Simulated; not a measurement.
# CeAg: which magnetic order is lowest

A self-consistent run ends on one state, which hangs on the start. Several orders of CeAg are therefore started and their energies compared.

Program: an electronic-structure code. Level of theory: PBE with U = 6 eV on Ce f; plane-wave spin-polarised DFT, collinear, default PAW files, self-consistent single point. Results are calculated unless marked as measured.

In doubt: a part-filled 4f shell, where there is one, can sit in one of many states, so energies may not be the lowest and differences between runs may mislead.

### 1. Set-up

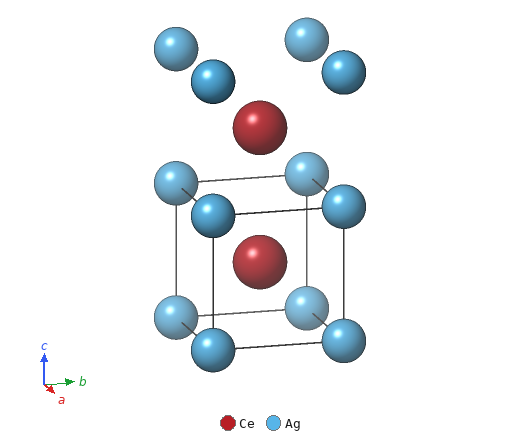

The starting structure, seen slightly off an axis (cerium red, silver blue). 1×1×2 cells are drawn. Some periodic images of atoms are drawn too.

Coordinates:

```cif
data_structure
_symmetry_space_group_name_H-M 'P 1'
_symmetry_Int_Tables_number 1
_cell_length_a 3.7390
_cell_length_b 3.7390
_cell_length_c 3.8110
_cell_angle_alpha 90.000
_cell_angle_beta 90.000
_cell_angle_gamma 90.000
_cell_volume 53.28
loop_
_atom_site_label
_atom_site_type_symbol
_atom_site_fract_x
_atom_site_fract_y
_atom_site_fract_z
_atom_site_occupancy
Ce1 Ce 0.50000 0.50000 0.50000 1
Ag2 Ag 0.00000 0.00000 0.00000 1
```

### 2. Run 1 (ferro +)

The density is converged from the given moments; the state reached depends on that start.

All moments start parallel, the simplest order.

File input.yaml:

```yaml
crystal:
  lattice:
    - [3.739, 0.0, 0.0]
    - [0.0, 3.739, 0.0]
    - [0.0, 0.0, 3.811]
  atoms:
    - { symbol: Ce, position: [0.5, 0.5, 0.5], spin: 1.0 }
    - { symbol: Ag, position: [0.0, 0.0, 0.0] }
magnetization:
  spin_polarized: true
kpoints:
  mp_grid: { grid: [10, 10, 10] }
hamiltonian:
  xc: pbe
  hubbard: { sites: [{ species: Ce, l: f, u_eff: 6.0 }] }
scf:
  occupations: { method: fermi_dirac, width: 0.15 }
  lower_state_search: "off"
checkpoint:
  write: ground.run
  compress: false
  write_wavefunctions: false
  write_every: 100000
output:
  write_density: true
  write_potential: true
  elf: true
  volumetric_format: npy
```

Command:

```bash
$ dft run input.yaml --threads 2 --pin off --max-ram 5120MiB --backend cpu --events-out ev --progress --plain --runs-dir out
```

Numbers of over 12 decimals in the logs are rounded to 6 here.

Output:

```text
Ce: projections on atomic orbitals take those of the free atom [Kr 4d10] 4f1 5s2 5p6 5d1 6s2, of charge +0.00 (hamiltonian.pseudopotentials.projection_atoms); the dataset's partial waves leave at most 1.4e-5 of an orbital's norm unspanned inside its sphere
Ag: projections on atomic orbitals take those of the free atom [Ar 3d10] 4s2 4p6 4d10 5s1, of charge +0.00 (hamiltonian.pseudopotentials.projection_atoms); the dataset's partial waves leave at most 1.2e-5 of an orbital's norm unspanned inside its sphere
band count auto-derived: 26, from the close of a first SCF at 20 (N_el = 31.0; filled up to band 16; 20 by the electrons, moments and atoms)
Engine: dft, aarch64-unknown-linux-gnu
Pseudopotentials: kind: paw
Pseudopotential: Ce, paw, valence charge 12, recommended cutoff 420 eV (normal), Ce.paw
Pseudopotential: Ag, paw, valence charge 19, recommended cutoff 420 eV (normal), Ag.paw
Functional definition: PBE
  parameter kappa = 0.804
  parameter beta = 0.066725
  exchange = pbe_x(kappa = kappa, mu = beta*pi^2/3)
  correlation = pbe_c(beta = beta)
Crystal: 2 atoms, lattice volume = 53.278 Å³
Basis set: ecut = 420 eV, 1029 PW (Γ)
Bands: 20, of which v1, the nominal top of the filled ones, is band 16 counted from 1 (15 counted from 0)
Symmetry: 16 space group operations
Space group: P4/mmm (ITA 123), of the structure as read, at distance tolerance 3.8e-5 Å
Magnetic group: BNS 123.339 (UNI 999), of the structure as read, at distance tolerance 3.8e-5 Å
k-points: 126 of 1000
Non-local potential: Ce, projectors of the file, l = 0: 3, l = 1: 2, l = 2: 2, l = 3: 3
Non-local potential: Ag, projectors of the file, l = 0: 3, l = 1: 2, l = 2: 2, l = 3: 1
PAW form: soft (Blöchl's): semilocal exchange-correlation on the pseudo side does not see the compensation charge
PAW one-centre angular grid: Ce, 590 points (default); XC on 64 Gauss nodes
PAW one-centre angular grid: Ag, 590 points (default); XC on 64 Gauss nodes
Initial density: superposition of atomic densities (chi_scale 0.1, normalization cell, long waves kept (reshape's long-wave potential 0.00 eV rms))
Starting moments: Σ|m| = 1 μB on 1 of 2 sites
Initial wavefunctions: pseudopotential atomic-orbital guess
Functional: x = pbe(κ = 0.804, μ = 0.219515), c = pbe(β = 0.066725)
SCF iter   1: F=—  HF=-14169.620269 eV  |F-HF|=—  |Δ(HF+E_count)|=         —  Δρ=1.08e-1 (↑1.08e-1 ↓1.03e-1)  dr2=1.60e1  dr2_m=1.64e-1  M=0.340 μB ∫|m|=0.352 μB  β_m=0.30  ethr=3.10e-3  ⟨swp⟩=3.6  Hψ=21205  notcnv=0
preconditioner: auto → Kerker (q_TF=auto, 2.493 Å⁻¹)  [metal: Δε(μ)=0.014 eV  Ē_g=9.695 eV  σ=0.150 eV  W_gap=0.02  n_scr=18 (ndim 8)  ℏωp=23.3 eV  f_vac=0.001  D(μ)=2.33/eV (n_scr^D=18)]
spin=Collinear: Kerker preconditioning applied to the charge; magnetization (m = ρ↑ − ρ↓) channel mixes plain (no charge-response kernel on spin).
SCF iter   2: F=—  HF=-14166.087819 eV  |F-HF|=—  |Δ(HF+E_count)|=    3.53e0  Δρ=7.25e-2 (↑7.25e-2 ↓6.88e-2)  dr2=6.36e0  dr2_m=8.51e-2  M=0.299 μB ∫|m|=0.304 μB  β_m=0.30  ethr=3.10e-3  ⟨swp⟩=4.6  Hψ=14817  notcnv=0  defer=3
SCF iter   3: F=—  HF=-14165.141570 eV  |F-HF|=—  |Δ(HF+E_count)|=   9.46e-1  Δρ=2.20e-1 (↑2.20e-1 ↓2.38e-2)  dr2=2.52e1  dr2_m=6.36e0  M=2.338 μB ∫|m|=2.353 μB  β_m=1.00  ethr=3.10e-3  ⟨swp⟩=9.3  Hψ=24957  notcnv=1  defer=76
SCF iter   4: F=—  HF=-14163.097716 eV  |F-HF|=—  |Δ(HF+E_count)|=    2.04e0  Δρ=4.37e-2 (↑4.20e-2 ↓4.37e-2)  dr2=9.37e-1  dr2_m=6.67e-1  M=1.333 μB ∫|m|=1.336 μB  β_m=0.30  ethr=3.10e-3  ⟨swp⟩=4.0  Hψ=16016  notcnv=0
SCF iter   5: F=—  HF=-14163.702875 eV  |F-HF|=—  |Δ(HF+E_count)|=   6.05e-1  Δρ=2.25e-2 (↑2.18e-2 ↓2.25e-2)  dr2=1.00e-2  dr2_m=2.35e-1  M=1.077 μB ∫|m|=1.080 μB  β_m=0.30  ethr=3.02e-3  ⟨swp⟩=5.4  Hψ=12481  notcnv=6  defer=33
SCF iter   6: F=—  HF=-14163.977956 eV  |F-HF|=—  |Δ(HF+E_count)|=   2.75e-1  Δρ=2.18e-2 (↑2.18e-2 ↓1.36e-2)  dr2=7.68e-2  dr2_m=1.48e-1  M=0.985 μB ∫|m|=0.987 μB  β_m=0.30  ethr=3.24e-5  ⟨swp⟩=4.6  Hψ=14236  notcnv=0  defer=11
SCF iter   7: F=—  HF=-14164.152447 eV  |F-HF|=—  |Δ(HF+E_count)|=   1.74e-1  Δρ=4.59e-2 (↑4.59e-2 ↓1.09e-2)  dr2=1.27e0  dr2_m=2.55e-1  M=1.480 μB ∫|m|=1.482 μB  β_m=1.00  ethr=3.24e-5  ⟨swp⟩=6.0  Hψ=14346  notcnv=0  defer=54
SCF iter   8: F=—  HF=-14164.242020 eV  |F-HF|=—  |Δ(HF+E_count)|=   8.96e-2  Δρ=3.46e-2 (↑3.46e-2 ↓1.61e-2)  dr2=1.18e0  dr2_m=7.83e-2  M=1.558 μB ∫|m|=1.560 μB  β_m=1.00  ethr=3.24e-5  ⟨swp⟩=5.2  Hψ=13911  notcnv=0  defer=32
SCF iter   9: F=—  HF=-14164.850882 eV  |F-HF|=—  |Δ(HF+E_count)|=   6.09e-1  Δρ=4.25e-2 (↑4.25e-2 ↓1.84e-2)  dr2=1.71e0  dr2_m=1.08e-1  M=1.644 μB ∫|m|=1.645 μB  β_m=1.00  ethr=3.24e-5  ⟨swp⟩=3.7  Hψ=10774  notcnv=0  defer=23
SCF iter  10: F=—  HF=-14165.274438 eV  |F-HF|=—  |Δ(HF+E_count)|=   4.24e-1  Δρ=2.20e-2 (↑2.20e-2 ↓1.99e-2)  dr2=5.12e-1  dr2_m=5.81e-2  M=1.456 μB ∫|m|=1.457 μB  β_m=0.30  ethr=3.24e-5  ⟨swp⟩=5.1  Hψ=13534  notcnv=0  defer=35
[...]
spin-set hold released at iteration 15 (site moments' squared step at or under half its running peak, from the soft ceiling on): the magnetisation degrees of freedom join the quasi-Newton model from the next iteration; the mixer history was flushed
[...]
SCF iter  18: F=—  HF=-14165.765118 eV  |F-HF|=—  |Δ(HF+E_count)|=   4.25e-4  Δρ=2.90e-4 (↑2.86e-4 ↓2.90e-4)  dr2=1.07e-4  dr2_m=3.11e-6  M=1.320 μB ∫|m|=1.321 μB  β_m=0.89  ethr=1.79e-6  ⟨swp⟩=2.4  Hψ=10035  notcnv=0  defer=4
SCF iter  19: F=—  HF=-14165.765142 eV  |F-HF|=—  |Δ(HF+E_count)|=   2.43e-5  Δρ=1.38e-4 (↑1.38e-4 ↓1.36e-4)  dr2=4.07e-5  dr2_m=3.52e-7  M=1.319 μB ∫|m|=1.320 μB  β_m=0.78  ethr=3.45e-7  ⟨swp⟩=2.5  Hψ=9506  notcnv=0
SCF iter  20: F=—  HF=-14165.765128 eV  |F-HF|=—  |Δ(HF+E_count)|=   1.38e-5  Δρ=4.06e-5 (↑4.06e-5 ↓3.59e-5)  dr2=2.92e-6  dr2_m=1.37e-7  M=1.319 μB ∫|m|=1.320 μB  β_m=0.89  ethr=1.31e-7  ⟨swp⟩=2.7  Hψ=9239  notcnv=0
SCF iter  21: F=—  HF=-14165.765130 eV  |F-HF|=—  |Δ(HF+E_count)|=   1.67e-6  Δρ=1.24e-5 (↑1.24e-5 ↓1.01e-5)  dr2=2.36e-7  dr2_m=2.73e-8  M=1.319 μB ∫|m|=1.320 μB  β_m=0.94  ethr=9.41e-9  ⟨swp⟩=2.5  Hψ=9284  notcnv=0  defer=1
SCF iter  22: F=-14165.765130 eV  HF=-14165.765130 eV  |F-HF|=3.56e-8  |Δ(HF+E_count)|=   2.26e-7  Δρ=5.48e-6 (↑5.48e-6 ↓4.89e-6)  dr2=5.65e-9  dr2_m=1.16e-8  M=1.320 μB ∫|m|=1.320 μB  ethr=3.23e-10  ⟨swp⟩=8.8  Hψ=27894  notcnv=0
SCF 1, on 20 bands, converged in 22 iterations: F = -14165.765130 eV; the run's SCF on all bands comes behind
  greatest PAW one-centre occupation: 1.001 electrons in one spin orbital (limit 2), on the Ag atom at site 1 (counted from 0), in its partial waves of l = 0
The result of the SCF on 20 bands, without forces or a stress, told ahead of the SCF on all bands, whose result is the run's:
SCF converged after 22 iterations
Magnetization: 1.3197 μB (16.1599 up, 14.8401 down)
Absolute magnetization: 1.3204 μB (∫|ρ↑−ρ↓|, with the PAW one-centre terms)
Spin contamination: 0.0600 ħ² per cell (⟨S²⟩ above its minimum at these occupations)
Per-site moments (μB) at R_I (Å): [(1.119111, 1.344332), (0.027879, 1.344332)]
Free energy (F): -14165.765130 eV
Harris-Foulkes:  -14165.765130 eV  (|F-HF|=3.56e-8)
Internal energy: -14165.610144 eV  (E = F + TS)
E sigma→0 (E₀):  -14165.687637 eV
Entropy (-TS):   -0.154986 eV (-77.493 meV/atom)
Fermi energy:    13.675729 eV
--- Per-component energies (eV) ---
  E_band       = -329.312212
  E_kinetic    = 895.109202
  E_local      = -3339.066253  (includes V_loc(G=0)·N_el)
  E_nonlocal   = 40.009197
  E_hartree    = 1466.941988
  E_xc         = -406.912548
  E_vxc        = -481.049898  (∫ρ·V_xc dr)
  E_hubbard    = 0.150371  (on-site DFT+U / exact-exchange correction)
  E_vhub       = -2.814159  (the Hubbard potential's part of the band-sum identity)
  E_paw        = -9380.614478  (= ΣΔE_a)
  E_vpaw       = -375.387601  (= ΣTr[D̂ρ^β])
  E_aug_tail   = 0.000313  (compensation charges beyond the density's cutoff)
  E_ewald      = -3441.227934
  E_smearing   = -0.154986  (= −TS)
  E_closure    = -0.000000  (closes the sum)
  Σ components = -14165.765130   (vs F -14165.765130, Δ=0.00e0)
--- Band table (eV; the first three rows and the last of 252) ---
  k-point 0 ↑: bands = [... 12 lower, 9.0520, 9.0860, 10.5496, 13.5447, 13.7469, 16.0287, 16.0287, 16.3845]
  k-point 1 ↑: bands = [... 12 lower, 9.0510, 9.0925, 10.5278, 13.5126, 13.8040, 16.0281, 16.0281, 16.3828]
  k-point 2 ↑: bands = [... 12 lower, 9.0492, 9.1098, 10.4785, 13.4260, 13.8336, 15.9973, 15.9973, 16.3784]
  k-point 125 ↓: bands = [... 12 lower, 9.4923, 11.9667, 12.1331, 12.1331, 14.7021, 16.5494, 16.5494, 17.2114]
Bands: 26, of which v1, the nominal top of the filled ones, is band 16 counted from 1 (15 counted from 0)
Initial density: handed on by an earlier stage of this run
Starting moments: Σ|m| = 1 μB on 1 of 2 sites; this step starts from the density that it was given
iter 1 solved again at ethr=4.61e-9 eV; its pass at ethr=3.10e-3 eV (dr2=1.43e-6 eV) is discarded
SCF iter   1: F=—  HF=-14165.765130 eV  |F-HF|=—  |Δ(HF+E_count)|=         —  Δρ=5.48e-6 (↑5.48e-6 ↓4.90e-6)  dr2=5.77e-9  dr2_m=1.16e-8  M=1.320 μB ∫|m|=1.320 μB  β_m=0.30  ethr=4.61e-9  ⟨swp⟩=4.8  Hψ=48277  notcnv=0
preconditioner: auto → Kerker (q_TF=auto, 2.493 Å⁻¹)  [metal: Δε(μ)=0.010 eV  Ē_g=10.705 eV  σ=0.150 eV  W_gap=0.02  n_scr=18 (ndim 8)  ℏωp=23.3 eV  f_vac=0.003  D(μ)=2.15/eV (n_scr^D=18)]
spin=Collinear: Kerker preconditioning applied to the charge; magnetization (m = ρ↑ − ρ↓) channel mixes plain (no charge-response kernel on spin).
iter 2 did not close the SCF: its close was put off for a magnetic moment that had not settled (scf_convergence_deferred on its scf_iter line)
SCF iter   2: F=-14165.765130 eV  HF=-14165.765130 eV  |F-HF|=3.02e-8  |Δ(HF+E_count)|=   3.77e-7  Δρ=4.89e-6 (↑4.89e-6 ↓4.27e-6)  dr2=2.76e-9  dr2_m=9.48e-9  M=1.320 μB ∫|m|=1.320 μB  β_m=0.65  ethr=1.86e-11  ⟨swp⟩=6.0  Hψ=22492  notcnv=0
SCF iter   3: F=-14165.765130 eV  HF=-14165.765130 eV  |F-HF|=6.66e-9  |Δ(HF+E_count)|=   7.38e-8  Δρ=2.46e-6 (↑2.46e-6 ↓2.04e-6)  dr2=1.04e-9  dr2_m=2.30e-9  M=1.320 μB ∫|m|=1.321 μB  ethr=8.89e-12  ⟨swp⟩=1.8  Hψ=18229  notcnv=0
SCF 2 converged in 3 iterations: F = -14165.765130 eV  dr2 = 1.04e-9
SCF converged after 25 iterations (22 of them on 20 bands)
Magnetization: 1.3202 μB (16.1601 up, 14.8399 down)
Absolute magnetization: 1.3208 μB (∫|ρ↑−ρ↓|, with the PAW one-centre terms)
Spin contamination: 0.0599 ħ² per cell (⟨S²⟩ above its minimum at these occupations)
Per-site moments (μB) at R_I (Å): [(1.119300, 1.344332), (0.027914, 1.344332)]
Free energy (F): -14165.765130 eV
Harris-Foulkes:  -14165.765130 eV  (|F-HF|=6.66e-9)
Internal energy: -14165.610159 eV  (E = F + TS)
E sigma→0 (E₀):  -14165.687644 eV
Entropy (-TS):   -0.154971 eV (-77.486 meV/atom)
Fermi energy:    13.675688 eV
--- Per-component energies (eV) ---
  E_band       = -329.313067
  E_kinetic    = 895.110098
  E_local      = -3339.067867  (includes V_loc(G=0)·N_el)
  E_nonlocal   = 40.009471
  E_hartree    = 1466.942886
  E_xc         = -406.912789
  E_vxc        = -481.050194  (∫ρ·V_xc dr)
  E_hubbard    = 0.150371  (on-site DFT+U / exact-exchange correction)
  E_vhub       = -2.814146  (the Hubbard potential's part of the band-sum identity)
  E_paw        = -9380.614707  (= ΣΔE_a)
  E_vpaw       = -375.388072  (= ΣTr[D̂ρ^β])
  E_aug_tail   = 0.000313  (compensation charges beyond the density's cutoff)
  E_ewald      = -3441.227934
  E_smearing   = -0.154971  (= −TS)
  E_closure    = 0.000000  (closes the sum)
  Σ components = -14165.765130   (vs F -14165.765130, Δ=0.00e0)
--- Band table (eV; the first three rows and the last of 252) ---
  k-point 0 ↑: bands = [... 12 lower, 9.0520, 9.0860, 10.5495, 13.5443, 13.7467, 16.0286, 16.0286, 16.3844, ... 6 higher]
  k-point 1 ↑: bands = [... 12 lower, 9.0509, 9.0925, 10.5277, 13.5122, 13.8037, 16.0280, 16.0280, 16.3827, ... 6 higher]
  k-point 2 ↑: bands = [... 12 lower, 9.0491, 9.1097, 10.4784, 13.4256, 13.8333, 15.9972, 15.9972, 16.3782, ... 6 higher]
  k-point 125 ↓: bands = [... 12 lower, 9.4923, 11.9668, 12.1332, 12.1332, 14.7021, 16.5494, 16.5494, 17.2114, ... 6 higher]
Occupation matrices written to <dir>
```

The job ended after 29 s (2 threads of Arm Neoverse V2, shared host; peak memory 0.58 GiB).

Site moment by atom:

```
atom  site moment (μB)
 Ce1              1.12
 Ag2              0.03
```

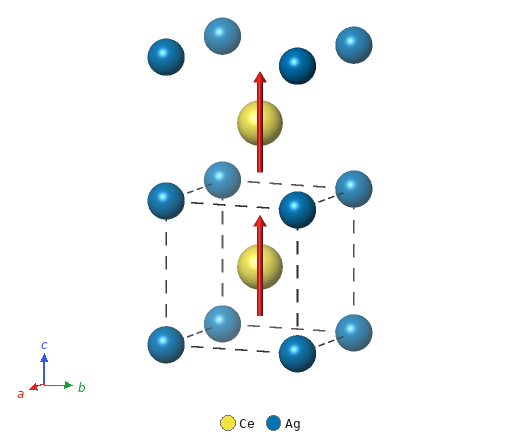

Site moment as arrows, the longest 1.12 μB. Up and down stand for the sign. Arrows give size and sign along the axis of quantisation, drawn up and down the page. 1×1×2 cells are drawn. Some periodic images of atoms are drawn too.

The run ends ferromagnetic, with moments up to 1.12 μB.

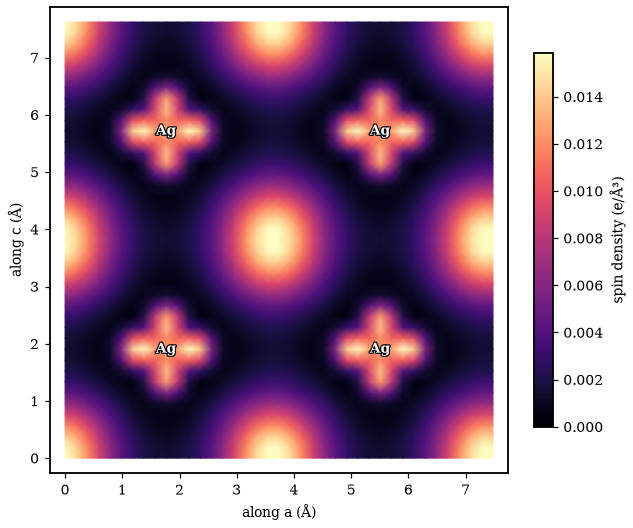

Spin density in the ac plane at fractional y = 0.000, with atoms of Ag within 0.2 Å of it. The map starts off the cell's origin, so that atoms lie inside it.

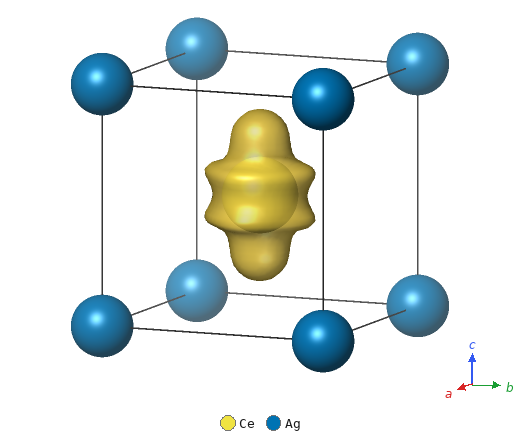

Surface of spin density = 0.057 e/Å³, which holds about 70 % of the integral of its size.

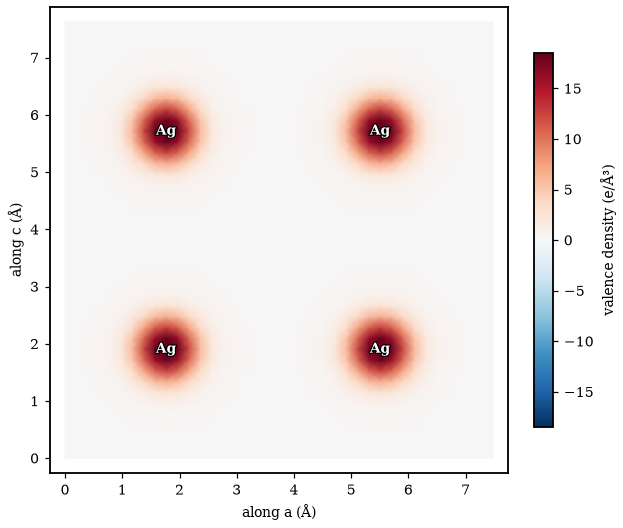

Valence density in the ac plane at fractional y = 0.000, with atoms of Ag within 0.2 Å of it. It is the smooth field of the valence electrons, not physical close to the nuclei. The map starts off the cell's origin, so that atoms lie inside it.

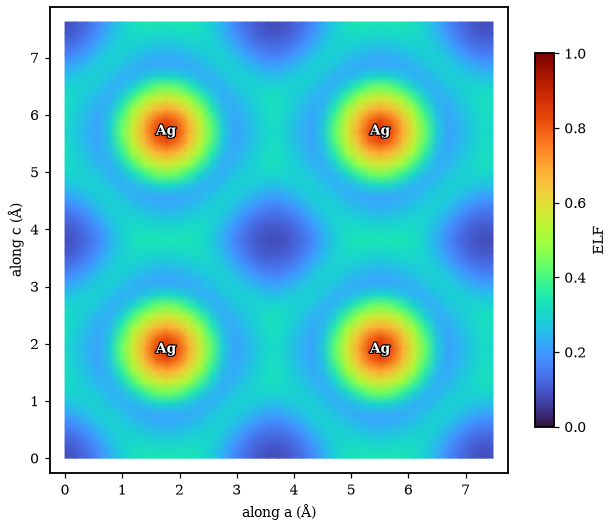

ELF in the ac plane at fractional y = 0.000, with atoms of Ag within 0.2 Å of it. It is the smooth field of the valence electrons, not physical close to the nuclei. The map starts off the cell's origin, so that atoms lie inside it.

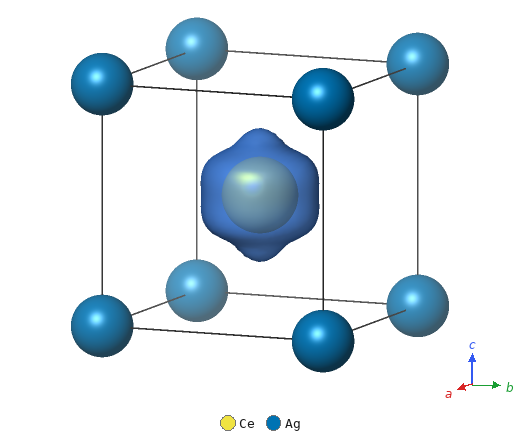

Surface of ELF = 0.81.

[end of part 1 of 2]

[Logs and program files are shortened in this print: banners, set-up blocks, solver, clock and traceback lines can be left out without a mark of their own.]

[Logs are printed without paths, hosts, clocks, repeated set-up lines and the standing remarks that a program may print on its own settings, such as how far it seeks lower states.]

[Hosts, paths, dates, database ids (printed as entryN), source tags and the programs' standing remarks are cut or masked in the printed files.]

[Where a cell is said to come from a database of computed structures, the database is the Materials Project.]
